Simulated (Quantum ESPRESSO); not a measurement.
# Which axis? Three views of Ti₃Al

Ti₃Al (space group P6₃/mmc, No. 194), a = 5.754 Å and c = 4.656 Å. The picture shows the structure after relaxing cell and atoms with PBE in Quantum ESPRESSO.

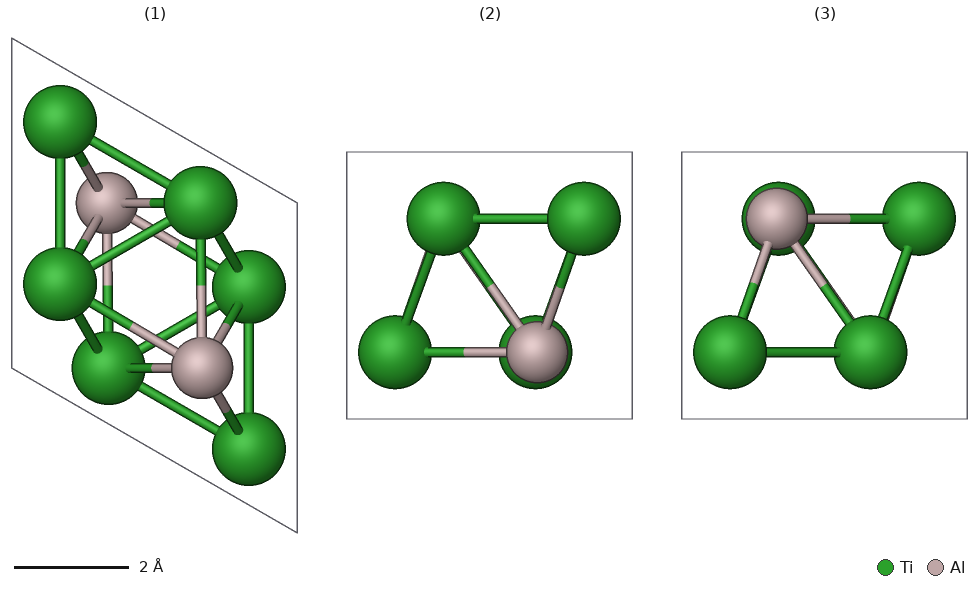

## Questions

1. Which panel looks down c?

## Answers

1. Panel (1). Down c the outline of a hexagonal cell is a rhombus with angles of 60° and 120°, 5.75 Å on a side. The other two show rectangles of 4.98 by 4.66 Å, since a and b make an angle of 120° and so one of them is seen foreshortened.

Atoms that lie behind one another merge in such a view: the 8 balls drawn show at 5 places down a, 5 places down b and 8 places down c.

The structure is taken as given: this run doesn't tell whether it is the form that the compound takes at room conditions.

Cost of the run (Quantum ESPRESSO's pw.x, cell relaxation, PBE, Ti3Al, 8 atoms, k-mesh 6×6×6, cutoff 612.3 eV): 2.2 min of wall time on 8 MPI ranks of Arm Neoverse V2, shared host.

[This study's Quantum ESPRESSO runs used version 7.5.]
